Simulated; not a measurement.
**SnO2: 6 runs along one coordinate**

System: SnO2 (Pnnm, 6 atoms in the cell).
Method: DFT PBE, scalar-relativistic, plane waves, PAW, PAW set soft_1, no spin polarisation.

The 6 runs differ only in the geometry, by a shift of atoms along one path in a fixed cell. The shift s is measured from run 4: O6 moves along the Cartesian direction (0.71, −0.71, 0.00), and O3, O4 and O5 with it in fixed proportion. The structure derives from a Materials Project entry.

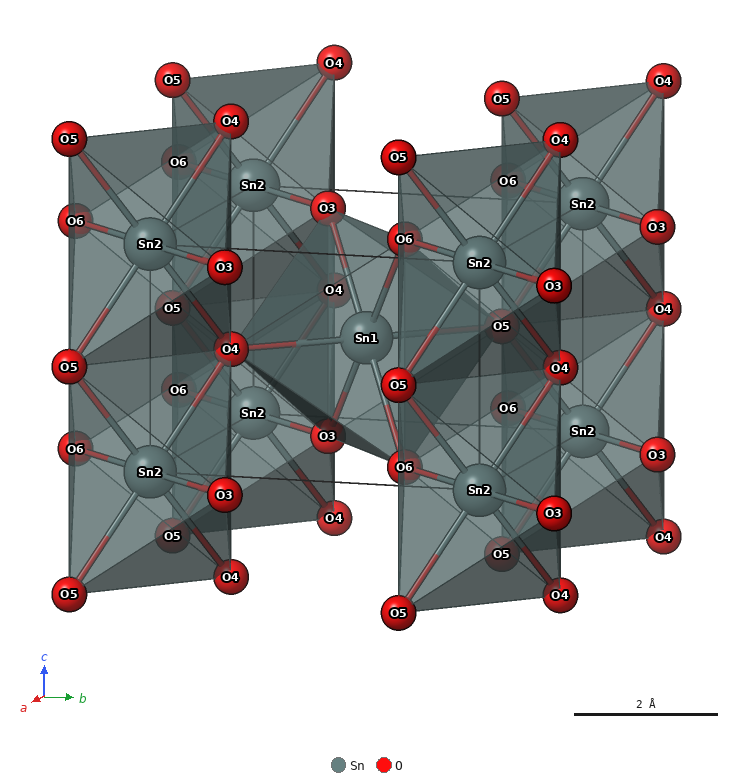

Figure 1. The structure of run 4 (polyhedral view of the cell of the calculation, seen slightly off an axis; polyhedra are completed across the faces of the cell; atoms are numbered from 1 in the order of the input). An atom can appear more than once, as a periodic image.

**Input of run 4**
```yaml
crystal:
  lattice:
    - [4.8277932898, 0.0, 0.0]
    - [0.0, 4.8278069739, 0.0]
    - [0.0, 0.0, 3.2379014683]
  atoms:
    - { symbol: Sn, position: [0.5, 0.5, 0.5] }
    - { symbol: Sn, position: [0.0, 0.0, 0.0] }
    - { symbol: O, position: [0.2942685581, 0.318932677, 0.0] }
    - { symbol: O, position: [0.7942685581, 0.181067323, 0.5] }
    - { symbol: O, position: [0.2057314419, 0.818932677, 0.5] }
    - { symbol: O, position: [0.7057314419, 0.681067323, 0.0] }
basis:
  ecutwfc: 520.0
kpoints:
  mp_grid: { grid: [6, 6, 8] }
hamiltonian:
  xc: pbe
  pseudopotentials: { kind: paw, paw: { folder: soft_1 } }
scf:
  occupations: { method: gaussian, width: 0.05 }
output:
  forces: true
  stress: true
  eigenvalues: true
```

Command:
```bash
dft run input.yaml --threads 2 --pin off --max-ram 4096MiB --backend cpu --events-out ev --progress --plain --runs-dir out
```

Lattice vectors (Å) and fractional positions of run 4:
```
   4.827793    0.000000    0.000000
   0.000000    4.827807    0.000000
   0.000000    0.000000    3.237901
Sn  0.500000  0.500000  0.500000
Sn  0.000000  0.000000  0.000000
O   0.294269  0.318933  0.000000
O   0.794269  0.181067  0.500000
O   0.205731  0.818933  0.500000
O   0.705731  0.681067  0.000000
```

Run 5 differs from it as follows:
```diff
-    - { symbol: O, position: [0.2942685581, 0.318932677, 0.0] }
-    - { symbol: O, position: [0.7942685581, 0.181067323, 0.5] }
-    - { symbol: O, position: [0.2057314419, 0.818932677, 0.5] }
-    - { symbol: O, position: [0.7057314419, 0.681067323, 0.0] }
+    - { symbol: O, position: [0.2819646748, 0.3312350192, 0.0] }
+    - { symbol: O, position: [0.7819646748, 0.1687649808, 0.5] }
+    - { symbol: O, position: [0.2180353252, 0.8312350192, 0.5] }
+    - { symbol: O, position: [0.7180353252, 0.6687649808, 0.0] }
```

**Results, with one run withheld**

```csv
run,shift s of O6 (Å),"free energy per atom, from the lowest run given (meV)",pressure (GPa),gap on the mesh (eV),force along the path (eV/Å)
1,−0.3360,18.41,−2.31,1.04,1.194
2,−0.2520,5.98,−1.07,0.92,0.623
3,−0.1680,0.00,−0.27,0.77,0.257
4,0.0000,0.02,−0.27,0.77,−0.259
5,0.0840,?,?,?,?
6,0.1680,18.49,−2.32,1.04,−1.198
```

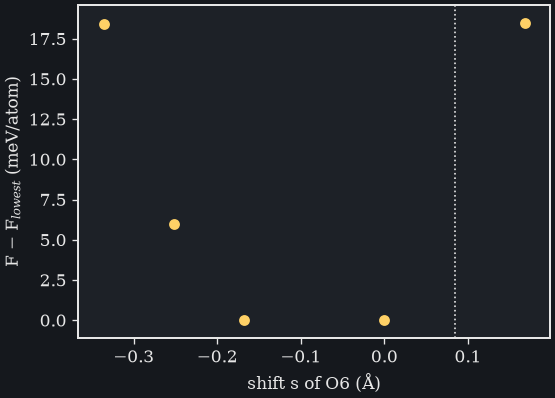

Figure 2. Free energy per atom of the runs given; the dotted line marks run 5.

What should run 5 give?

A cubic polynomial in the coordinate, fitted to the 5 runs given, misses them by at most 0.44 meV per atom. With x = s + 0.1176, it reads F = −2.1965 − 18.399 x + 333.09 x² − 53.908 x³ (meV per atom). At run 5 it gives 7.19 meV per atom, and the run itself gives 6.02. The slope of the fit gives a force −dF/ds of −0.656 eV/Å along the path (summed over the atoms that move), and the printed forces give −0.625 eV/Å. The fit has its minimum at s = −0.0898 Å. The fit misses that run by 1.17 meV per atom. The gap on the mesh lies between 0.77 eV (run 3) and 1.04 eV (run 6); run 5 has 0.92 eV. These are gaps of this functional on this mesh, which can miss the band edges; they aren't the measured gap.

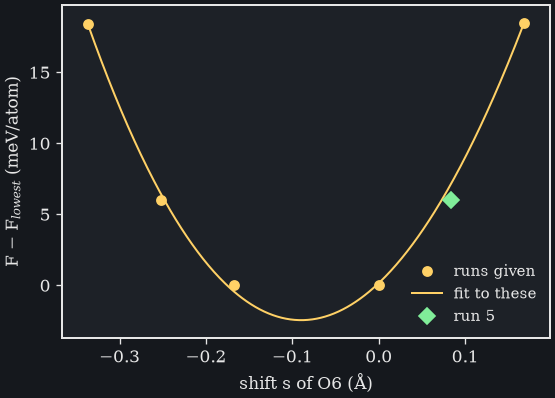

Figure 3. The fit and the withheld run.

**Output, shortened to warnings, some set-up lines, iterations and results (run 5)**
```
Basis set: ecut = 520 eV, 1973 PW (Γ), exchange–correlation on 72×72×50 points (8 copies of the dense FFT grid, shifted against one another)
Symmetry: 8 space group operations
k-points: 80 of 288
Initial density: superposition of atomic densities (chi_scale 0.1, normalization cell, long waves kept (reshape's long-wave potential 0.00 eV rms))
[...]
SCF iter   1: F=—  HF=-14318.780827 eV  |F-HF|=—  |Δ(HF+E_count)|=         —  Δρ=7.36e-2  dr2=3.15e0  ethr=3.10e-3  ⟨swp⟩=6.1  Hψ=12422  notcnv=0  defer=3
SCF iter   2: F=—  HF=-14318.220546 eV  |F-HF|=—  |Δ(HF+E_count)|=   5.60e-1  Δρ=3.70e-2  dr2=7.93e-1  ethr=3.10e-3  ⟨swp⟩=3.0  Hψ=5612  notcnv=0  defer=148
SCF iter   3: F=—  HF=-14318.108117 eV  |F-HF|=—  |Δ(HF+E_count)|=   1.12e-1  Δρ=5.94e-3  dr2=2.24e-2  ethr=1.53e-3  ⟨swp⟩=2.8  Hψ=4535  notcnv=0  defer=148
SCF iter   4: F=—  HF=-14318.115715 eV  |F-HF|=—  |Δ(HF+E_count)|=   7.60e-3  Δρ=1.01e-3  dr2=5.40e-4  ethr=4.32e-5  ⟨swp⟩=2.5  Hψ=4369  notcnv=0  defer=72
SCF iter   5: F=—  HF=-14318.116714 eV  |F-HF|=—  |Δ(HF+E_count)|=   9.99e-4  Δρ=1.68e-4  dr2=2.97e-5  ethr=1.04e-6  ⟨swp⟩=2.1  Hψ=3810  notcnv=0  defer=72
SCF iter   6: F=—  HF=-14318.116559 eV  |F-HF|=—  |Δ(HF+E_count)|=   1.55e-4  Δρ=5.95e-5  dr2=2.41e-6  ethr=5.72e-8  ⟨swp⟩=2.0  Hψ=4520  notcnv=0  defer=72
SCF iter   7: F=—  HF=-14318.116560 eV  |F-HF|=—  |Δ(HF+E_count)|=   1.29e-6  Δρ=1.12e-5  dr2=1.13e-7  ethr=4.63e-9  ⟨swp⟩=2.0  Hψ=4475  notcnv=0  defer=72
SCF iter   8: F=-14318.116560 eV  HF=-14318.116560 eV  |F-HF|=4.50e-9  |Δ(HF+E_count)|=   1.05e-7  Δρ=2.04e-6  dr2=3.12e-9  ethr=1.92e-10  ⟨swp⟩=10.6  Hψ=11264  notcnv=0
SCF 1 converged in 8 iterations: F = -14318.116560 eV  dr2 = 3.12e-9
SCF converged after 8 iterations
Free energy (F): -14318.116560 eV
Harris-Foulkes:  -14318.116560 eV  (|F-HF|=4.50e-9)
Internal energy: -14318.116560 eV  (E = F + TS)
E sigma→0 (E₀):  -14318.116560 eV
Fermi energy:    9.075999 eV
--- Per-component energies (eV) ---
  E_band       = -151.838340
  E_kinetic    = 1012.374828
  E_local      = -3244.413398  (includes V_loc(G=0)·N_el)
  E_nonlocal   = 500.421347
  E_hartree    = 1467.502355
  E_xc         = -534.696373
  E_vxc        = -522.352819  (∫ρ·V_xc dr)
  E_paw        = -9399.092915  (= ΣΔE_a)
  E_vpaw       = -832.873926  (= ΣTr[D̂ρ^β])
  E_aug_tail   = 0.000997  (compensation charges beyond the density's cutoff)
  E_ewald      = -4120.213401
  E_smearing   = -0.000000  (= −TS)
  E_closure    = -0.000000  (closes the sum)
  Σ components = -14318.116560   (vs F -14318.116560, Δ=0.00e0)
--- Forces (eV/Å), atoms counted from 1 ---
  atom   1  Sn     0.00000000     0.00000000     0.00000000
  atom   2  Sn     0.00000000    -0.00000000     0.00000000
  atom   3  O      0.15803632    -0.06301574     0.00000000
  atom   4  O      0.15803632     0.06301574     0.00000000
  atom   5  O     -0.15803632    -0.06301574     0.00000000
  atom   6  O     -0.15803632     0.06301574     0.00000000
  max |Σ_I F_I| component: 5.55e-17 eV/Å
--- Stress (GPa, compression-positive) ---
       -1.954116       0.000000       0.000000
        0.000000      -0.127412       0.000000
        0.000000       0.000000      -1.133035
  P = ⅓ Tr σ = -1.0715 GPa (-10.715 kbar)
```

Time and hardware: 6 timed runs behind this (PBE single point; inputs of 6 atoms) needed 15 to 17 s of wall time each (median 16 s), on 2 threads of Arm Neoverse N1. The hosts were shared with other jobs. The program was a development build.
